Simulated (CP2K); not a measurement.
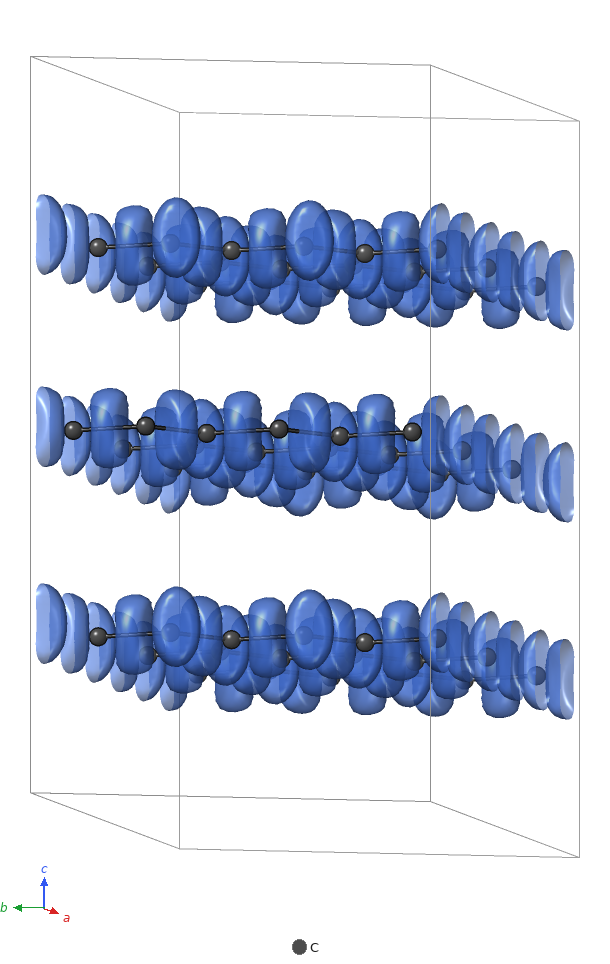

C (slab). Isosurface of the electron localisation function at 0.75 (blue), seen at an oblique angle. Core shells and regions of very low density are left out. Sticks mark near contacts.

Method: Kohn-Sham DFT of a periodic cell, PBE, GTH-PBE with UZH-TZVP basis (CP2K).

Core electrons are replaced by pseudopotentials, and the valence fields are smoothed inside the atomic spheres.

**What do the ELF domains correspond to?**

The surface consists of nine regions between bonded C–C atoms (shared pairs), counted in one cell of 6 atoms. Counts are for one cell; the picture repeats the cell along the surface.

Values along the shortest contacts:
C–C (1.42 Å): the ELF peaks at about 0.95 between the atoms, as expected for localised, covalent bonding.

The CP2K run behind this took 56 s (wall time) on 2 MPI ranks of Arm Neoverse V1. Command: `OMP_NUM_THREADS=1 mpirun -n 2 cp2k.psmp -i c_workfunction.inp -o c_workfunction.out`. The host was shared with other jobs.
